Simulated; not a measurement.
# Counting the atoms in a cell of CaIn

CaIn in the tetragonal space group I4/mmm, a = 7.317 Å and c = 8.143 Å. The picture shows the structure after relaxing cell and atoms with PBEsol.

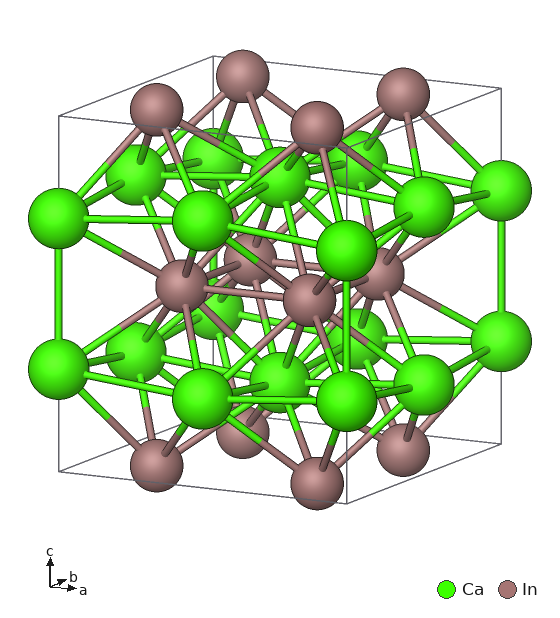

An atom on a face belongs half to this cell, one on an edge a quarter and one at a corner an eighth, since the neighbouring cells share it. That gives:

| element | place | drawn | share of each | atoms |
| --- | --- | --- | --- | --- |
| Ca | on an edge | 8 | 1/4 | 2 |
| Ca | on a face | 8 | 1/2 | 4 |
| Ca | inside | 2 | 1 | 2 |
| In | on a face | 8 | 1/2 | 4 |
| In | inside | 4 | 1 | 4 |

So the cell holds 8 Ca and 8 In, which is eight formula units of CaIn.

Its volume is 435.91 Å³ and the atoms in it weigh 1239.17 u, so the density is 1239.17 × 1.6605 / 435.91 = 4.72 g/cm³.

The structure is taken as given: this run doesn't tell whether it is the form that the compound takes at room conditions.

The run (cell relaxation, PBEsol, CaIn, 8 atoms, k-mesh 8×8×8, cutoff 420 eV) took 41 s on 4 threads of Arm Neoverse V2, shared host.
